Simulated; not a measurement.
# CsGeCl3 (R3m): V_Cs, q = +1, part 2 of 2

One charge state (+1) of a vacancy in CsGeCl3 (R3m), run in a cell of 40 host atoms with 1 Cs taken out.

Plane-wave PAW DFT, PBEsol; relaxation and single points of a defect supercell at fixed charge in a uniform background.

So far: Set-up; Relaxation, PBEsol.

## 2. Relaxation, PBEsol (continued)

Level of this step: plane-wave PAW DFT, PBEsol; relaxation of all atoms of a defect supercell at fixed charge in a uniform background.

Relaxation path:

| step | energy less that of the first step (eV) | largest force component (eV/Å) |
| --- | --- | --- |
| 1 | 0.0000 | 0.7632 |
| 2 | -0.2955 | 0.3379 |
| 3 | -0.3071 | 0.3539 |
| 4 | -0.4480 | 0.0448 |
| 5 | -0.4530 | 0.0098 |

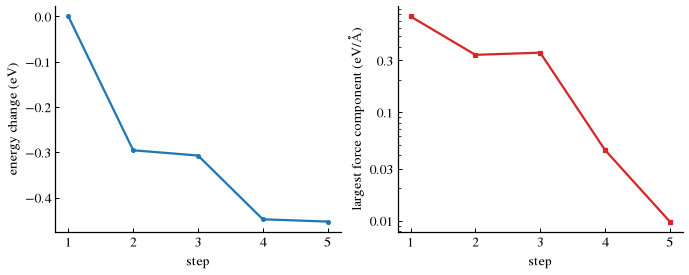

Energy and largest force along the relaxation.

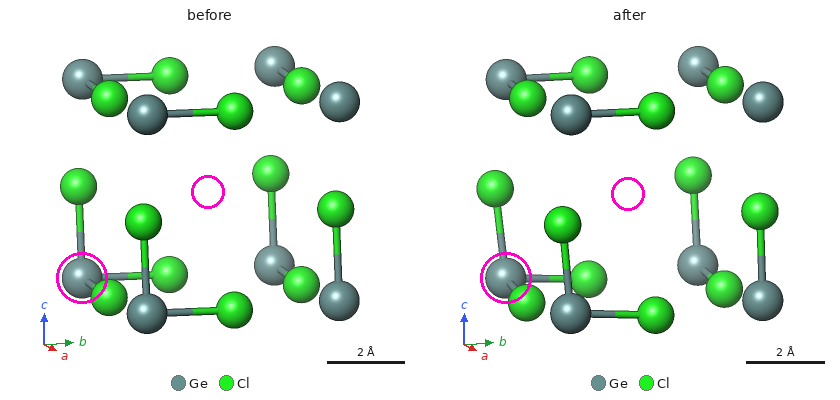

Before and after: the atoms that start within 5 Å of the centre. Ge1, which moves most, is ringed if it is among them. A ring with no atom in it marks the empty centre. Bonds to atoms that aren't drawn are left out.

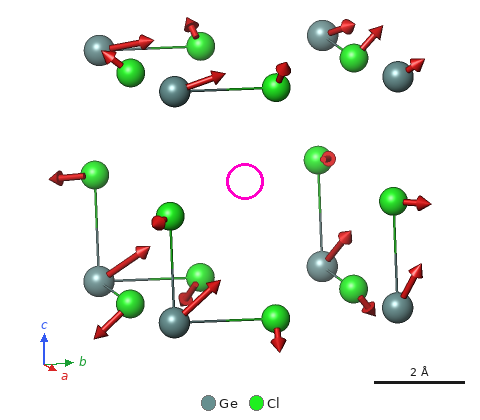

Displacements in the relaxation from the typed sites near the centre, exaggerated, the mean shift taken out; the longest in the cell stands for 0.13 Å. A ring marks the centre wherever it is empty. Bonds to atoms that aren't drawn are left out.

The atoms that moved most (Å, from the sites as typed, ahead of the random displacement, the mean shift of all atoms taken out):

| atom | dx | dy | dz | length |
| --- | --- | --- | --- | --- |
| Ge1 | 0.000 | 0.000 | 0.133 | 0.133 |
| Ge21 | -0.037 | -0.021 | 0.110 | 0.118 |
| Ge6 | 0.001 | 0.042 | 0.110 | 0.118 |
| Ge11 | 0.036 | -0.021 | 0.110 | 0.118 |
| Ge16 | 0.037 | 0.020 | 0.088 | 0.097 |
| Ge31 | 0.000 | -0.042 | 0.088 | 0.097 |
| Ge26 | -0.036 | 0.020 | 0.087 | 0.097 |
| Cl2 | 0.000 | -0.041 | -0.085 | 0.095 |

The relaxed structure:

```xyz
39
Lattice="7.4566 4.3051 6.1350 -7.4566 4.3051 6.1350 0.0000 -8.6102 6.1350" Properties=species:S:1:pos:R:3 pbc="T T T"
Ge    0.0072    0.0075    4.8137
Cl    0.0074   -2.0725    5.9133
Cl   -1.7936    1.0464    5.9152
Cl    1.8075    1.0464    5.9161
Cs    0.0085   -4.2870   12.2519
Ge    0.0086   -4.2553    7.8576
Cl    0.0088   -6.3485    8.9821
Cl   -1.7855   -3.3332    9.0576
Cl    1.8026   -3.3321    9.0567
Cs   -3.7116    2.1549   12.2516
Ge   -3.6846    2.1397    7.8578
Cl   -3.7831    0.1262    9.0601
Cl   -5.4978    3.1880    8.9800
Cl   -1.9885    3.2334    9.0568
Cs   -3.7194   -2.1443   15.2810
Ge   -3.6838   -2.1247   10.9029
Cl   -3.7375   -4.1885   12.0829
Cl   -5.4973   -1.1404   12.0852
Cl   -1.9899   -1.1475   12.1958
Cs    3.7277    2.1539   12.2523
Ge    3.6987    2.1390    7.8580
Cl    3.7972    0.1254    9.0606
Cl    2.0034    3.2336    9.0573
Cl    5.5123    3.1874    8.9794
Cs    3.7357   -2.1444   15.2801
Ge    3.6997   -2.1244   10.9025
Cl    3.7529   -4.1885   12.0830
Cl    2.0053   -1.1475   12.1951
Cl    5.5130   -1.1404   12.0860
Cs    0.0067    4.3116   15.2801
Ge    0.0077    4.2711   10.9029
Cl    0.0068    2.3138   12.1921
Cl   -1.7528    5.3478   12.0856
Cl    1.7674    5.3478   12.0867
Cs    0.0066    0.0078   18.3290
Ge    0.0077    0.0082   13.9386
Cl    0.0087   -2.0209   15.1858
Cl   -1.7507    1.0248   15.1829
Cl    1.7674    1.0249   15.1808
```

The largest force component ends at 0.0098 eV/Å, within the tolerance of 0.02 eV/Å. The energy fell by 0.45 eV, counted from the randomly displaced start.

Neighbours of the ideal centre at the end:

| atom | distance (Å) |
| --- | --- |
| Cl8 | 3.783 |
| Cl12 | 3.787 |
| Cl9 | 3.790 |
| Cl14 | 3.797 |
| Cl22 | 3.801 |
| Cl23 | 3.805 |
| Cl19 | 3.807 |
| Cl32 | 3.814 |
| Cl28 | 3.814 |
| Cl2 | 3.852 |
| Cl3 | 3.852 |
| Cl4 | 3.858 |

## 3. Levels and charges at this geometry

This run also reports how far each state near the gap is spread.

qp1.point/input.yaml reads:

```yaml
crystal:
  checkpoint: "../qp1.relax.run"
  host: checkpoint
total_charge: 1
basis:
  ecutwfc: 420
  xc_grid: 2
hamiltonian:
  xc: pbesol
kpoints:
  mp_grid: { grid: [1, 1, 1], shift: [0.25, 0.25, 0.25] }
scf:
  occupations: { method: fixed }
  max_iter: 60
output:
  forces: true
  eigenvalues: true
  charged_corrections:
    epsilon: [5.05, 5.05, 4.92]
    static_epsilon: [20.45, 20.45, 16.14]
    defect_position: [0.499202, 0.499202, 0.499202]
  eigenstates: { localisation: true }
  populations: true
  band_densities: [{ bands: [v1, v1] }, { bands: [c1, c1] }]
  write_density: true
  write_potential: true
  volumetric_format: npy
checkpoint:
  read: "../qp1.relax.run"
  write: "../qp1.point.run"
  compress: false
  write_wavefunctions: false
  write_every: 100000
```

Started as:

```sh
dft run input.yaml --threads 4 --pin off --max-ram 6594MiB --backend cpu --events-out ev --progress --plain --runs-dir out
```

Numbers of over 12 decimals in the logs are rounded to 6 here.

Output:

```text
[...]
crystal.checkpoint: the structure is that of <dir>, a `relax` run, at its step 5: its result, under pbesol at a charge of 1 e; 39 atoms read, 0 with a starting moment; crystal.structure_sha256 for this input is
[...]
Crystal: 39 atoms, lattice volume = 1181.649 Å³
Basis set: ecut = 420 eV, 23073 PW (Γ), exchange–correlation on 144×144×144 points (8 copies of the dense FFT grid, shifted against one another)
Bands: 210, of which v1, the nominal top of the filled ones, is band 171 counted from 1 (170 counted from 0)
Symmetry: 1 space group operations
[...]
k-points: 1
[...]
Stability of the state it starts from, as read at its close in the unpolarized treatment: not read negative (Ritz values of 1 − χ₀K, real part plus size of imaginary part, from 0.98 to 1.3, by its mixing steps under no symmetry)
[...]
SCF iter   1: F=—  HF=-98641.833363 eV  |F-HF|=—  |Δ(HF+E_count)|=         —  Δρ=1.28e-6  dr2=6.97e-8  ethr=6.45e-11  ⟨swp⟩=3.0  Hψ=518  notcnv=0
[...]
SCF iter   2: F=-98641.833363 eV  HF=-98641.833363 eV  |F-HF|=2.55e-9  |Δ(HF+E_count)|=   1.14e-8  Δρ=7.13e-7  dr2=1.89e-8  ethr=2.04e-11  ⟨swp⟩=7.0  Hψ=1163  notcnv=0
SCF 1 converged in 2 iterations: F = -98641.833363 eV  dr2 = 1.89e-8
[...]
WARN: The input density's exchange-correlation potential varies sharply where the density is thin. Do not read a vacuum level from v_tot or v_xc, or from such a field of the output density. [...]
SCF converged after 2 iterations
Free energy (F): -98641.833363 eV
[...]
Internal energy: -98641.833363 eV  (E = F + TS)
E sigma→0 (E₀):  -98641.833363 eV
Fermi energy:    2.998973 eV
[...]
--- Forces (eV/Å), atoms counted from 1 ---
  atom   1  Ge     0.00041642     0.00133651     0.00639534
  atom   2  Cl    -0.00013922     0.00645505    -0.00638292
  [... 5 atoms left out ...]
  atom   8  Cl     0.00176491    -0.00238083    -0.00043632
  atom   9  Cl    -0.00189401    -0.00324424    -0.00004764
  [... 2 atoms left out ...]
  atom  12  Cl    -0.00131660     0.00328582    -0.00151957
  [... 1 atom left out ...]
  atom  14  Cl    -0.00442659    -0.00070467    -0.00035886
  [... 4 atoms left out ...]
  atom  19  Cl    -0.00535449    -0.00270301    -0.00179494
  [... 2 atoms left out ...]
  atom  22  Cl     0.00225066     0.00412464    -0.00204700
  atom  23  Cl     0.00474923    -0.00111709    -0.00053638
  [... 4 atoms left out ...]
  atom  28  Cl     0.00575619    -0.00284727    -0.00179130
  [... 3 atoms left out ...]
  atom  32  Cl     0.00065368     0.00531159    -0.00042754
  [... 7 atoms left out ...]
  max |Σ_I F_I| component: 2.39e-5 eV/Å
[...]
F Makov-Payne    = n/a  (the rows are of the electrons' constant alone; dft place-levels tells what screens the charge)
[...]
--- Band table (eV) ---
[...]
--- Löwdin populations: 39 sites ---
  site symbol       q [e]
     0     Ge     13.4629
     1     Cl      7.2899
  [... 5 atoms left out ...]
     7     Cl      7.2920
     8     Cl      7.2919
  [... 2 atoms left out ...]
    11     Cl      7.2922
  [... 1 atom left out ...]
    13     Cl      7.2922
  [... 4 atoms left out ...]
    18     Cl      7.2953
  [... 2 atoms left out ...]
    21     Cl      7.2921
    22     Cl      7.2921
  [... 4 atoms left out ...]
    27     Cl      7.2954
  [... 3 atoms left out ...]
    31     Cl      7.2950
  [... 7 atoms left out ...]
  spilling = 0.003683 (of n_electrons = 342.000000)
--- Band densities, each state counted as filled ---
  window                                       electrons  max residual (eV)  cut levels
  bands: [v1, v1]                               2.000000             2.4e-9           0
  bands: [c1, c1]                               2.000000             3.6e-5           0
```

Run time: 9.8 s. Hardware: 4 threads of Arm Neoverse V2, shared host; peak memory 1.6 GiB; 36 s of CPU time.

States next to the filling edge at the first k-point, on the run's own zero (eigenstates.tsv). The participation number counts the atoms that a state is spread over, of 39; bands count from 0.

| spin | band | energy (eV) | occupation | participation | largest share on | share |
| --- | --- | --- | --- | --- | --- | --- |
| both | 165 | 2.335 | 2.00 | 22.8 | Ge16 | 0.07 |
| both | 166 | 2.336 | 2.00 | 22.9 | Ge26 | 0.09 |
| both | 167 | 2.358 | 2.00 | 21.3 | Ge36 | 0.11 |
| both | 168 | 2.986 | 2.00 | 17.8 | Ge21 | 0.12 |
| both | 169 | 2.986 | 2.00 | 17.9 | Ge6 | 0.10 |
| both | 170 | 2.999 | 2.00 | 16.4 | Ge36 | 0.13 |
| both | 171 | 3.532 | 0.00 | 25.4 | Ge1 | 0.07 |
| both | 172 | 6.487 | 0.00 | 21.0 | Ge36 | 0.08 |
| both | 173 | 6.487 | 0.00 | 21.0 | Ge36 | 0.08 |
| both | 174 | 6.638 | 0.00 | 21.5 | Ge1 | 0.12 |
| both | 175 | 6.849 | 0.00 | 15.0 | Ge16 | 0.10 |

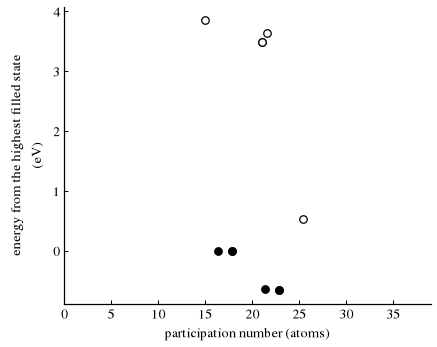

States next to the filling edge at the first k-point: energy against spread. Filled marks are occupied, open marks empty.

Under PBEsol at one point at (¼, ¼, ¼), the highest filled state is spread over 16 of 39 atoms, and the lowest empty one, 0.53 eV above it, is spread over 25 of 39 atoms.

Valence electrons by atom (Löwdin), nearest atoms first, with the excess over far atoms of the same element, which can also hold differences between inequivalent host sites (the log counts sites from 0):

| atom | distance from the centre (Å) | electrons | excess |
| --- | --- | --- | --- |
| Cl8 | 3.78 | 7.292 | -0.036 |
| Cl12 | 3.79 | 7.292 | -0.036 |
| Cl9 | 3.79 | 7.292 | -0.037 |
| Cl14 | 3.80 | 7.292 | -0.036 |
| Cl22 | 3.80 | 7.292 | -0.036 |
| Cl23 | 3.81 | 7.292 | -0.036 |
| Cl19 | 3.81 | 7.295 | -0.033 |
| Cl32 | 3.81 | 7.295 | -0.033 |

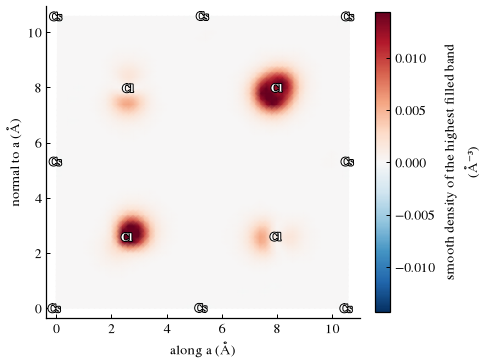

Smooth density of the highest filled band in the ac plane at fractional y = 0.498, through the centre, with atoms of Cl and Cs within 0.45 Å of it.

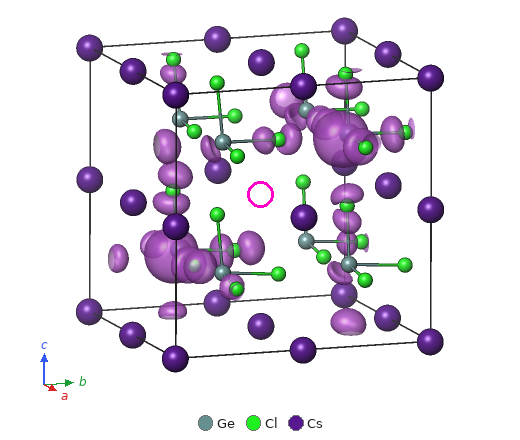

Surfaces of smooth density of the highest filled band = ±0.014 Å⁻³, which hold about 50 % of the integral of its size. The two colours are the two signs. A ring marks the centre wherever it is empty.

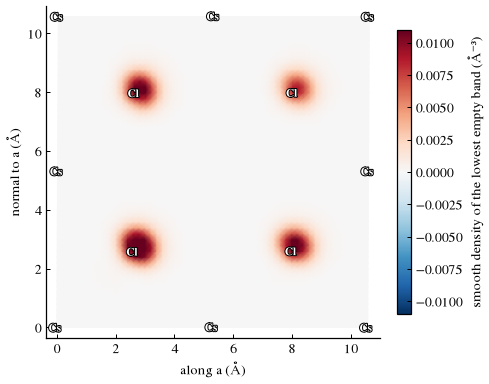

Smooth density of the lowest empty band in the ac plane at fractional y = 0.498, through the centre, with atoms of Cl and Cs within 0.45 Å of it.

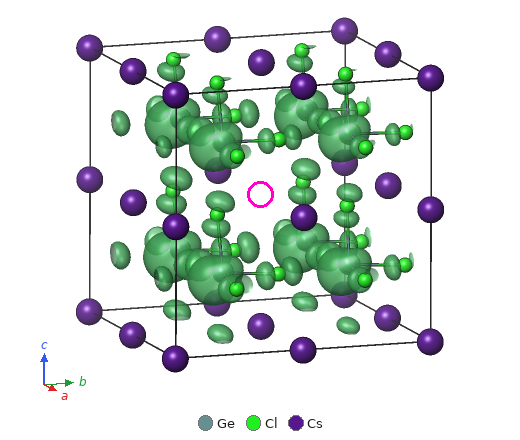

Surfaces of smooth density of the lowest empty band = ±0.01 Å⁻³, which hold about 50 % of the integral of its size. The two colours are the two signs. A ring marks the centre wherever it is empty.

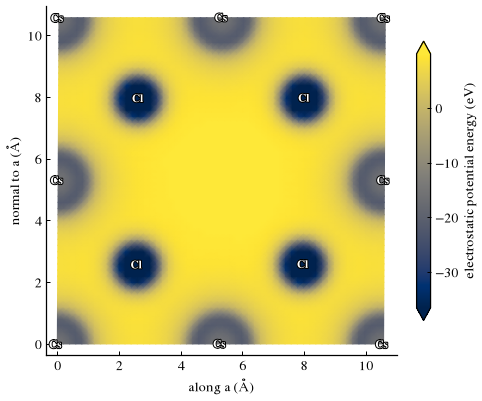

Electrostatic potential energy in the ac plane at fractional y = 0.498, through the centre, with atoms of Cl and Cs within 0.45 Å of it. With pseudopotentials it is smooth inside the atoms' cores, unlike the true potential.

From the caveats of place-levels on the PBEsol run of this state at one point at (¼, ¼, ¼), each cut to its opening words:

- charge +1: how wide its charge is, is not read beside other atoms or cores, and a band state would take no correction
- charge +1: a band-filling correction moves a carrier to the host's band edge, which changes its energy by -1.862 eV

## 4. Summary of results

```json
{
 "charge": "+1",
 "total moment": "none, the run has no spin polarisation",
 "energy gained in the first finished relaxation of this state as set up": "0.45 eV, from the randomly displaced start",
 "largest displacement from the ideal sites": "0.13 Å",
 "atoms nearest to the centre": "Cl 3.78, Cl 3.79, Cl 3.79, Cl 3.80, Cl 3.80, Cl 3.81, Cl 3.81, Cl 3.81, Cl 3.81, Cl 3.85, Cl 3.85, Cl 3.86 Å",
 "highest filled state at the first k-point": "spread over 16 of 39 atoms",
 "lowest empty state at the first k-point": "0.53 eV above it, spread over 25 of 39 atoms"
}
```

At charge +1 the cell relaxes by 0.45 eV from its start (a figure that depends in part on that start) in its first finished relaxation; after the last one (PBEsol) atoms stand up to 0.13 Å from the ideal sites; at the first k-point the highest filled state is spread over 16 of 39 atoms and the lowest empty one lies 0.53 eV above it. place-levels (PBEsol) holds charge +1 at 0 μB (lowest) and 2 μB (0.38 eV over the lowest), and puts (+1/0) at 0.00 eV (with band filling) (no change of the lowest state) above the valence top, with a gap of 1.20 eV. The energy fell by 0.453 eV from the randomly displaced start; against the sites as typed, Ge1 ends farthest off, by 0.13 Å, once the mean shift is taken out. Under PBEsol at one point at (¼, ¼, ¼), the place-levels run that reads this state adds a band-filling term of -1.86 eV, which it does where it finds carriers beyond a band edge of the host. Keep in mind: one k-point off the zone centre stands for the whole zone; PBEsol makes the gap too small and tends to spread out bound carriers; spin–orbit coupling, which can matter with heavy atoms, is left out.

[Logs are printed without paths, hosts, clocks, repeated set-up lines and the standing remarks that a program may print on its own settings, such as how far it seeks lower states.]

[Hosts, paths, dates, database ids (printed as entryN), source tags and the programs' standing remarks are cut or masked in the printed files.]

[A defect's name tells the site on which it was built; relaxed atoms can leave that site.]

[For some hosts the program warned that the k-mesh of the response run may be too coarse for force constants and the static dielectric constant; such warnings are not shown here.]
